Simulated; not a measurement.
# F2Ga2H4S2: a spread of methods and bases

How do the results and run time of F2Ga2H4S2 respond when the settings are drawn wide?

Method: the settings change from run to run; program: unnamed code, Gaussian basis.

### 1 The molecule

The geometry comes from an earlier relaxation with PBE0-D4 in a triple-zeta def2 set; it is a stationary point, not always the lowest conformer.

10 atoms, charge 0, spin multiplicity 1.

Atoms are counted from 1 here; the program's logs count them from 0.

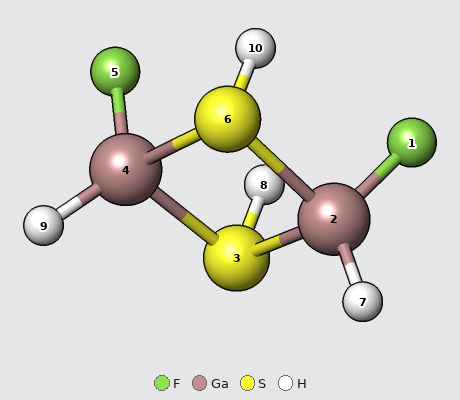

The structure; fluorine green, gallium pink, sulfur yellow, hydrogen white; atoms are numbered from 1 in the order of the file.

### 2 PBE0-DH/aug-cc-pVTZ

This run has multiplicity 3.

Contents of in.yaml:

```yaml
crystal:
  periodic: [false, false, false]
  atoms:
    - {symbol: F, position_ang: [-2.024234, 0.274566, -1.599650]}
    - {symbol: Ga, position_ang: [-0.413667, 0.928067, -1.288495]}
    - {symbol: S, position_ang: [0.922010, -1.041986, -1.129642]}
    - {symbol: Ga, position_ang: [1.037703, -0.492868, 1.188718]}
    - {symbol: F, position_ang: [0.043418, -1.749691, 1.930078]}
    - {symbol: S, position_ang: [-0.470948, 1.350272, 1.058341]}
    - {symbol: H, position_ang: [0.232588, 2.064421, -2.119613]}
    - {symbol: H, position_ang: [-0.166503, -1.810103, -0.932537]}
    - {symbol: H, position_ang: [2.457547, -0.113793, 1.678676]}
    - {symbol: H, position_ang: [-1.534814, 0.539916, 1.217026]}
basis:
  gaussian: {orbitals: aug-cc-pVTZ}
magnetization: {spin_polarized: true, initial_magnetization: 2}
hamiltonian: {xc: {name: PBE0-DH}}
output: {forces: true}
```

The run is started by

```console
$ dft run in.yaml --threads 4 --pin off --events-out ev --progress --plain --max-ram 11315MiB
```

What it wrote:

```text
Functional definition: PBE0-DH
  name "PBE0-DH"
  cite "Brémond & Adamo, J. Chem. Phys. 135, 024106 (2011) doi:10.1063/1.3604569"
  cite "Perdew, Burke & Ernzerhof, Phys. Rev. Lett. 77, 3865 (1996) doi:10.1103/PhysRevLett.77.3865"
  parameter a = 1/2
  parameter c = 1/8
  exchange = (1 - a)*pbe_x + a*exact_x
  correlation = (1 - c)*pbe_c + c*(mp2_os + mp2_ss)
2386 factors; integrals over basis functions are off by at most 1.1e-3 eV
mean field evaluation 1: about -131885.0186 eV, gradient 4.0e1 eV
mean field evaluation 2: about -131885.1369 eV, gradient 4.0e1 eV
mean field evaluation 4: about -131890.3789 eV, gradient 7.7e0 eV
mean field evaluation 8: about -131890.8265 eV, gradient 9.5e-1 eV
mean field evaluation 16: about -131890.9501 eV, gradient 1.8e-1 eV
mean field evaluation 32: about -131890.9600 eV, gradient 9.6e-4 eV
mean field evaluation 64: about -131890.9895 eV, gradient 1.4e-1 eV
mean field evaluation 96: about -131890.9935 eV, gradient 2.6e-6 eV
mean field -131890.99355496 eV, -4846.9046142186 hartree, gradient 1.1e-7 eV, S^2 2.017412; 7 other end points of the search recorded, 0 dependent functions left out
30 core orbitals not correlated: weight in the atoms' cores, before any rotation towards them, 1.000 or more for the frozen orbitals, at most 0.000 for the correlated occupied ones
reference -131890.99360820 eV, -4846.9046161751 hartree; 29, 27 occupied and 343, 345 virtual orbitals, 2386 factors
second order -42.27262104 eV of doubles, -0.00000000 eV of singles
the calculation of the forces begins
Total energy: -131896.27768583 eV, -4847.0988024463 hartree
Atom 0 at    -2.024234     0.274566    -1.599650 Å, force    -0.058860    -0.129984     0.031950 eV/Å
Atom 1 at    -0.413667     0.928067    -1.288495 Å, force    -0.100418     0.761195    -0.969038 eV/Å
Atom 2 at     0.922010    -1.041986    -1.129642 Å, force    -0.141659     1.140550     0.736726 eV/Å
Atom 3 at     1.037703    -0.492868     1.188718 Å, force     0.924043    -0.240683     0.782700 eV/Å
Atom 4 at     0.043418    -1.749691     1.930078 Å, force    -0.109154    -0.080671    -0.054080 eV/Å
Atom 5 at    -0.470948     1.350272     1.058341 Å, force     2.142140     0.160810    -1.160077 eV/Å
Atom 6 at     0.232588     2.064421    -2.119613 Å, force    -0.057663    -0.139242     0.158119 eV/Å
Atom 7 at    -0.166503    -1.810103    -0.932537 Å, force    -0.412201    -0.478700    -0.032822 eV/Å
Atom 8 at     2.457547    -0.113793     1.678676 Å, force    -0.200517     0.000353    -0.086339 eV/Å
Atom 9 at    -1.534814     0.539916     1.217026 Å, force    -1.985711    -0.993627     0.592861 eV/Å
Dipole moment:     0.235178     0.084750    -0.089093 e Å
```

Wall time 7.9 min (4 threads of Arm Neoverse V2, shared host); peak memory 3.8 GiB.

Largest force 2.441 eV/Å, dipole 1.27 D, ⟨S²⟩ 2.017.

### 3 BLYP/cc-pVTZ-DK

Options: atoms shaken by 0.15 Å, the search for lower states set to full.

Contents of in.yaml:

```yaml
crystal:
  periodic: [false, false, false]
  atoms:
    - {symbol: F, position_ang: [-1.831341, 0.268003, -1.731519]}
    - {symbol: Ga, position_ang: [-0.507473, 0.850664, -1.446381]}
    - {symbol: S, position_ang: [0.925644, -1.010789, -0.863518]}
    - {symbol: Ga, position_ang: [0.768722, -0.396263, 1.435620]}
    - {symbol: F, position_ang: [0.152588, -1.793059, 2.234153]}
    - {symbol: S, position_ang: [-0.058522, 1.548298, 0.923343]}
    - {symbol: H, position_ang: [0.224904, 1.866856, -2.151610]}
    - {symbol: H, position_ang: [-0.163567, -1.939945, -1.188869]}
    - {symbol: H, position_ang: [2.282307, -0.198734, 1.499050]}
    - {symbol: H, position_ang: [-1.644779, 0.429318, 1.497325]}
basis:
  gaussian: {orbitals: cc-pVTZ-DK}
hamiltonian: {xc: {name: BLYP}}
scf: {lower_state_search: full}
output: {forces: true}
```

Launched as before.

What it wrote:

```text
Functional definition: BLYP
  name "BLYP"
  cite "Becke, Phys. Rev. A 38, 3098 (1988) doi:10.1103/PhysRevA.38.3098"
  cite "Lee, Yang & Parr, Phys. Rev. B 37, 785 (1988) doi:10.1103/PhysRevB.37.785"
  parameter beta = 0.0042
  parameter a = 0.04918
  parameter b = 0.132
  parameter c = 0.2533
  parameter d = 0.349
  exchange = b88_x(beta = beta)
  correlation = lyp_c(a = a, b = b, c = c, d = d)
1812 factors; their error is unknown
mean field evaluation 1: about -133024.7979 eV, gradient 7.8e1 eV
mean field evaluation 2: about -132920.0726 eV, gradient 2.3e2 eV
mean field evaluation 4: about -133032.2940 eV, gradient 1.7e1 eV
mean field evaluation 8: about -133033.4776 eV, gradient 4.6e-1 eV
mean field evaluation 16: about -133033.4184 eV, gradient 2.6e-3 eV
mean field -133033.41842652 eV, -4888.8879538851 hartree, gradient 1.8e-5 eV, S^2 0.000000; 1 other end points of the search recorded, 0 dependent functions left out
the calculation of the forces begins
reference -133033.41884609 eV, -4888.8879693040 hartree; 58, 58 occupied and 212, 212 virtual orbitals, 1812 factors
Total energy: -133033.41884609 eV, -4888.8879693040 hartree
Relativity: scalar
Atom 0 at    -1.831341     0.268003    -1.731519 Å, force   -15.135664    -6.449280    -2.964002 eV/Å
Atom 1 at    -0.507473     0.850664    -1.446381 Å, force    14.431081     5.082923     3.703924 eV/Å
Atom 2 at     0.925644    -1.010789    -0.863518 Å, force    -1.527248    -1.945452    -1.597734 eV/Å
Atom 3 at     0.768722    -0.396263     1.435620 Å, force     2.390806    -0.624531    -0.675825 eV/Å
Atom 4 at     0.152588    -1.793059     2.234153 Å, force    -1.187684    -1.102292     1.032740 eV/Å
Atom 5 at    -0.058522     1.548298     0.923343 Å, force    -4.356933     0.209605     1.323760 eV/Å
Atom 6 at     0.224904     1.866856    -2.151610 Å, force     0.947866     1.535660    -1.042314 eV/Å
Atom 7 at    -0.163567    -1.939945    -1.188869 Å, force     1.500791     1.124867     0.552667 eV/Å
Atom 8 at     2.282307    -0.198734     1.499050 Å, force     0.701341     0.130752     0.542721 eV/Å
Atom 9 at    -1.644779     0.429318     1.497325 Å, force     2.235644     2.037748    -0.875938 eV/Å
Dipole moment:    -0.268742     0.432685    -0.236594 e Å
```

It took 5.5 s on 4 threads of Arm Neoverse V2, shared host.

Largest force 16.717 eV/Å, dipole 2.70 D.

### 4 r2SCAN50/def2-mTZVPP

Options: charge +1, multiplicity 2, D3(BJ) dispersion, the search for lower states set to off.

Contents of in.yaml:

```yaml
crystal:
  periodic: [false, false, false]
  atoms:
    - {symbol: F, position_ang: [-2.024234, 0.274566, -1.599650]}
    - {symbol: Ga, position_ang: [-0.413667, 0.928067, -1.288495]}
    - {symbol: S, position_ang: [0.922010, -1.041986, -1.129642]}
    - {symbol: Ga, position_ang: [1.037703, -0.492868, 1.188718]}
    - {symbol: F, position_ang: [0.043418, -1.749691, 1.930078]}
    - {symbol: S, position_ang: [-0.470948, 1.350272, 1.058341]}
    - {symbol: H, position_ang: [0.232588, 2.064421, -2.119613]}
    - {symbol: H, position_ang: [-0.166503, -1.810103, -0.932537]}
    - {symbol: H, position_ang: [2.457547, -0.113793, 1.678676]}
    - {symbol: H, position_ang: [-1.534814, 0.539916, 1.217026]}
basis:
  gaussian: {orbitals: def2-mTZVPP}
total_charge: 1
magnetization: {spin_polarized: true, initial_magnetization: 1}
hamiltonian: {xc: {name: r2SCAN50}, dispersion: d3bj}
scf: {lower_state_search: off}
output: {forces: true}
```

The command is unchanged.

What it wrote:

```text
Warning: the engine holds no damping parameters fitted to this dispersion correction and functional, so the run takes those fitted to r2scan50 beside the three-body term, which d3bj leaves out (hamiltonian.dispersion, under Limitations)
Functional definition: r2SCAN50
  name "r2SCAN50"
  cite "Bursch, Neugebauer, Ehlert & Grimme, J. Chem. Phys. 156, 134105 (2022) doi:10.1063/5.0086040"
  cite "Furness, Kaplan, Ning, Perdew & Sun, J. Phys. Chem. Lett. 11, 8208 (2020) doi:10.1021/acs.jpclett.0c02405"
  cite "Furness, Kaplan, Ning, Perdew & Sun, J. Phys. Chem. Lett. 11, 9248 (2020) doi:10.1021/acs.jpclett.0c03077"
  parent r2scan
  parameter a = 0.5
  parameter k0 = 0.174
  parameter k1 = 0.065
  parameter a1 = 4.9479
  exchange = (1 - a)*r2scan_x(k0 = k0, k1 = k1, a1 = a1) + a*exact_x
  correlation = r2scan_c
these checks for a lower state are left out or cut short: stability, starts, cluster_reference, orbital_swaps, neighbouring_geometries, increment
1754 factors; integrals over basis functions are off by at most 1.3e-3 eV
mean field evaluation 1: about -131904.3629 eV, gradient 5.5e1 eV
mean field evaluation 2: about -131880.3137 eV, gradient 1.0e2 eV
mean field evaluation 4: about -131914.0477 eV, gradient 3.3e0 eV
mean field evaluation 8: about -131914.1095 eV, gradient 5.0e-1 eV
mean field evaluation 16: about -131914.1131 eV, gradient 2.5e-3 eV
mean field evaluation 32: about -131914.3278 eV, gradient 1.7e-2 eV
mean field -131914.32776245 eV, -4847.7621305271 hartree, gradient 3.0e-6 eV, S^2 0.780877; 0 other end points of the search recorded, 0 dependent functions left out
the calculation of the forces begins
reference -131914.32777118 eV, -4847.7621308479 hartree; 58, 57 occupied and 136, 137 virtual orbitals, 1754 factors
Total energy: -131914.45615823 eV, -4847.7668489850 hartree
Atom 0 at    -2.024234     0.274566    -1.599650 Å, force     1.154305     0.173936     0.544732 eV/Å
Atom 1 at    -0.413667     0.928067    -1.288495 Å, force    -1.429322     1.023651    -2.028773 eV/Å
Atom 2 at     0.922010    -1.041986    -1.129642 Å, force    -0.529670     0.250798     0.454403 eV/Å
Atom 3 at     1.037703    -0.492868     1.188718 Å, force     0.990286    -1.345331     2.100987 eV/Å
Atom 4 at     0.043418    -1.749691     1.930078 Å, force     0.368885     0.943025    -0.796351 eV/Å
Atom 5 at    -0.470948     1.350272     1.058341 Å, force    -0.007879    -0.644733    -0.364894 eV/Å
Atom 6 at     0.232588     2.064421    -2.119613 Å, force    -0.002710    -0.307927     0.334690 eV/Å
Atom 7 at    -0.166503    -1.810103    -0.932537 Å, force    -0.016789    -0.196255    -0.102608 eV/Å
Atom 8 at     2.457547    -0.113793     1.678676 Å, force    -0.359903     0.041631    -0.275046 eV/Å
Atom 9 at    -1.534814     0.539916     1.217026 Å, force    -0.167204     0.061206     0.132857 eV/Å
Dipole moment:     0.494853     0.362782    -0.081694 e Å
Checks for a lower state left out: stability, starts, cluster_reference, orbital_swaps, neighbouring_geometries, increment
```

It took 20 s on 4 threads of Arm Neoverse V2, shared host; peak memory 1 GiB.

Largest force 2.685 eV/Å, ⟨S²⟩ 0.781.

### 5 B97/def2-SVP

This run has charge +1, multiplicity 2, restricted open-shell orbitals, atoms shaken by 0.08 Å.

Contents of in.yaml:

```yaml
crystal:
  periodic: [false, false, false]
  atoms:
    - {symbol: F, position_ang: [-1.928691, 0.321376, -1.684205]}
    - {symbol: Ga, position_ang: [-0.324554, 0.891542, -1.329685]}
    - {symbol: S, position_ang: [0.955675, -1.030277, -1.204312]}
    - {symbol: Ga, position_ang: [1.124610, -0.436737, 1.109173]}
    - {symbol: F, position_ang: [0.008849, -1.793918, 1.967781]}
    - {symbol: S, position_ang: [-0.554365, 1.342950, 0.982061]}
    - {symbol: H, position_ang: [0.081694, 1.982461, -2.145692]}
    - {symbol: H, position_ang: [-0.155009, -1.796059, -0.972936]}
    - {symbol: H, position_ang: [2.438409, -0.032455, 1.582391]}
    - {symbol: H, position_ang: [-1.609293, 0.602122, 1.158916]}
basis:
  gaussian: {orbitals: def2-SVP}
total_charge: 1
magnetization: {spin_polarized: false, initial_magnetization: 1}
hamiltonian: {xc: {name: B97}}
```

The command is unchanged.

What it wrote:

```text
Functional definition: B97
  name "B97"
  cite "Becke, J. Chem. Phys. 107, 8554 (1997) doi:10.1063/1.475007"
  parameter cx = 0.1943
  parameter cx0 = 0.8094
  parameter cx1 = 0.5073
  parameter cx2 = 0.7481
  parameter css0 = 0.1737
  parameter css1 = 2.3487
  parameter css2 = -2.4868
  parameter cos0 = 0.9454
  parameter cos1 = 0.7471
  parameter cos2 = -4.5961
  exchange = spin_sum(e_x_unif_s*poly(b97_u_x, cx0, cx1, cx2)) + cx*exact_x
  correlation = spin_sum(e_c_pw_same_spin*poly(b97_u_same, css0, css1, css2))
      + integral(e_c_pw_opposite_spin*poly(b97_u_opposite, cos0, cos1, cos2))
1420 factors; integrals over basis functions are off by at most 1.2e-3 eV
mean field evaluation 1: about -131873.3253 eV, gradient 8.4e1 eV
mean field evaluation 2: about -131873.3844 eV, gradient 8.3e1 eV
mean field evaluation 4: about -131880.8750 eV, gradient 4.3e1 eV
mean field evaluation 8: about -131885.1835 eV, gradient 9.6e0 eV
mean field evaluation 16: about -131885.4496 eV, gradient 6.9e-1 eV
mean field evaluation 32: about -131885.4509 eV, gradient 2.2e-3 eV
mean field evaluation 64: about -131885.4392 eV, gradient 1.3e-1 eV
mean field evaluation 96: about -131885.3058 eV, gradient 7.5e-1 eV
mean field evaluation 128: about -131885.2286 eV, gradient 5.2e0 eV
mean field evaluation 160: about -131885.4105 eV, gradient 5.8e-1 eV
mean field -131885.45094663 eV, -4846.7009271194 hartree, gradient 9.5e-6 eV, S^2 0.750000; 11 other end points of the search recorded, 0 dependent functions left out
reference -131885.45097717 eV, -4846.7009282416 hartree; 58, 57 occupied and 90, 91 virtual orbitals, 1420 factors
Total energy: -131885.45097717 eV, -4846.7009282416 hartree
```

Run time: 74 s. Hardware: 4 threads of Arm Neoverse V2, shared host; peak memory 0.94 GiB.

### 6 HF/6-31G

Options: charge -1, multiplicity 2, restricted open-shell orbitals, high accuracy.

Contents of in.yaml:

```yaml
crystal:
  periodic: [false, false, false]
  atoms:
    - {symbol: F, position_ang: [-2.024234, 0.274566, -1.599650]}
    - {symbol: Ga, position_ang: [-0.413667, 0.928067, -1.288495]}
    - {symbol: S, position_ang: [0.922010, -1.041986, -1.129642]}
    - {symbol: Ga, position_ang: [1.037703, -0.492868, 1.188718]}
    - {symbol: F, position_ang: [0.043418, -1.749691, 1.930078]}
    - {symbol: S, position_ang: [-0.470948, 1.350272, 1.058341]}
    - {symbol: H, position_ang: [0.232588, 2.064421, -2.119613]}
    - {symbol: H, position_ang: [-0.166503, -1.810103, -0.932537]}
    - {symbol: H, position_ang: [2.457547, -0.113793, 1.678676]}
    - {symbol: H, position_ang: [-1.534814, 0.539916, 1.217026]}
basis:
  gaussian: {orbitals: 6-31G}
total_charge: -1
magnetization: {spin_polarized: false, initial_magnetization: 1}
hamiltonian: {xc: {name: HF}}
accuracy: high
```

The command is unchanged.

What it wrote:

```text
Functional definition: HF
  name "HF"
  cite "Fock, Z. Phys. 61, 126 (1930) doi:10.1007/BF01340294"
  parent pbe
  exchange = exact_x
  correlation = 0
2305 factors; integrals over basis functions are off by at most 6.5e-9 eV
mean field evaluation 1: about -131756.2757 eV, gradient 3.0e1 eV
mean field evaluation 2: about -131756.4467 eV, gradient 3.0e1 eV
mean field evaluation 4: about -131759.2616 eV, gradient 2.5e0 eV
mean field evaluation 8: about -131759.5226 eV, gradient 1.1e0 eV
mean field evaluation 16: about -131759.7922 eV, gradient 2.5e-3 eV
mean field evaluation 32: about -131589.8404 eV, gradient 3.7e2 eV
mean field evaluation 64: about -131759.5131 eV, gradient 2.2e-1 eV
mean field evaluation 96: about -131759.5025 eV, gradient 1.8e-1 eV
mean field evaluation 128: about -131759.7266 eV, gradient 5.8e-1 eV
mean field evaluation 160: about -131759.2114 eV, gradient 9.1e-1 eV
mean field evaluation 192: about -131758.9718 eV, gradient 1.2e0 eV
mean field evaluation 224: about -131759.4868 eV, gradient 5.5e-1 eV
mean field evaluation 256: about -131759.7743 eV, gradient 7.7e-1 eV
mean field -131759.79223524 eV, -4842.0830546503 hartree, gradient 2.8e-8 eV, S^2 0.750000; 2 other end points of the search recorded, 0 dependent functions left out
reference -131759.79223524 eV, -4842.0830546503 hartree; 59, 58 occupied and 51, 52 virtual orbitals, 2305 factors
Total energy: -131759.79223524 eV, -4842.0830546503 hartree
```

It took 11 s on 4 threads of Arm Neoverse V2, shared host; peak memory 0.83 GiB.

### 7 LC-wPBE/aug-cc-pVTZ

in.yaml: that of step 6 with these lines changed.

```diff
@@ -14,6 +14,4 @@
 basis:
-  gaussian: {orbitals: 6-31G}
-total_charge: -1
-magnetization: {spin_polarized: false, initial_magnetization: 1}
-hamiltonian: {xc: {name: HF}}
-accuracy: high
+  gaussian: {orbitals: aug-cc-pVTZ}
+hamiltonian: {xc: {name: LC-wPBE}}
+output: {forces: true}
```

The command is unchanged.

What it wrote:

```text
Functional definition: LC-wPBE
  name "LC-wPBE"
  cite "Vydrov & Scuseria, J. Chem. Phys. 125, 234109 (2006) doi:10.1063/1.2409292"
  cite "Heyd & Scuseria, J. Chem. Phys. 120, 7274 (2004) doi:10.1063/1.1668634"
  cite "Ernzerhof & Perdew, J. Chem. Phys. 109, 3313 (1998) doi:10.1063/1.476928"
  cite "Perdew, Burke & Ernzerhof, Phys. Rev. Lett. 77, 3865 (1996) doi:10.1103/PhysRevLett.77.3865"
  parent pbe
  parameter omega = 0.4/bohr
  exchange = pbe_x_sr(omega) + exact_x_lr(omega)
  correlation = pbe_c
2216 factors; their error is unknown
819 factors; integrals over basis functions are off by at most 2.6e-5 eV
mean field evaluation 1: about -131907.5432 eV, gradient 6.4e1 eV
mean field evaluation 2: about -131904.5190 eV, gradient 8.7e1 eV
mean field evaluation 4: about -131913.8542 eV, gradient 2.9e0 eV
mean field evaluation 8: about -131913.8636 eV, gradient 3.6e-2 eV
mean field evaluation 16: about -131913.8042 eV, gradient 6.4e-5 eV
mean field -131913.80418222 eV, -4847.7428893088 hartree, gradient 2.9e-5 eV, S^2 0.000000; 0 other end points of the search recorded, 0 dependent functions left out
the calculation of the forces begins
reference -131913.80418224 eV, -4847.7428893092 hartree; 58, 58 occupied and 344, 344 virtual orbitals, 2216 factors
Total energy: -131913.80418224 eV, -4847.7428893092 hartree
Atom 0 at    -2.024234     0.274566    -1.599650 Å, force     0.111706     0.035547     0.032393 eV/Å
Atom 1 at    -0.413667     0.928067    -1.288495 Å, force     0.127358     0.056795     0.017672 eV/Å
Atom 2 at     0.922010    -1.041986    -1.129642 Å, force    -0.233357     0.163704     0.230569 eV/Å
Atom 3 at     1.037703    -0.492868     1.188718 Å, force     0.084889     0.098631    -0.053289 eV/Å
Atom 4 at     0.043418    -1.749691     1.930078 Å, force     0.057626     0.088599    -0.060340 eV/Å
Atom 5 at    -0.470948     1.350272     1.058341 Å, force     0.039929    -0.304960    -0.197715 eV/Å
Atom 6 at     0.232588     2.064421    -2.119613 Å, force    -0.110383    -0.189481     0.136929 eV/Å
Atom 7 at    -0.166503    -1.810103    -0.932537 Å, force     0.091241     0.038994    -0.031028 eV/Å
Atom 8 at     2.457547    -0.113793     1.678676 Å, force    -0.237123    -0.065642    -0.079748 eV/Å
Atom 9 at    -1.534814     0.539916     1.217026 Å, force     0.068113     0.077812     0.004557 eV/Å
Dipole moment:     0.373385     0.273803    -0.061575 e Å
```

Run time: 13 s. Hardware: 4 threads of Arm Neoverse V2, shared host; peak memory 1.9 GiB.

Largest force 0.367 eV/Å, dipole 2.24 D.

(Continued in part 2 of 2.)
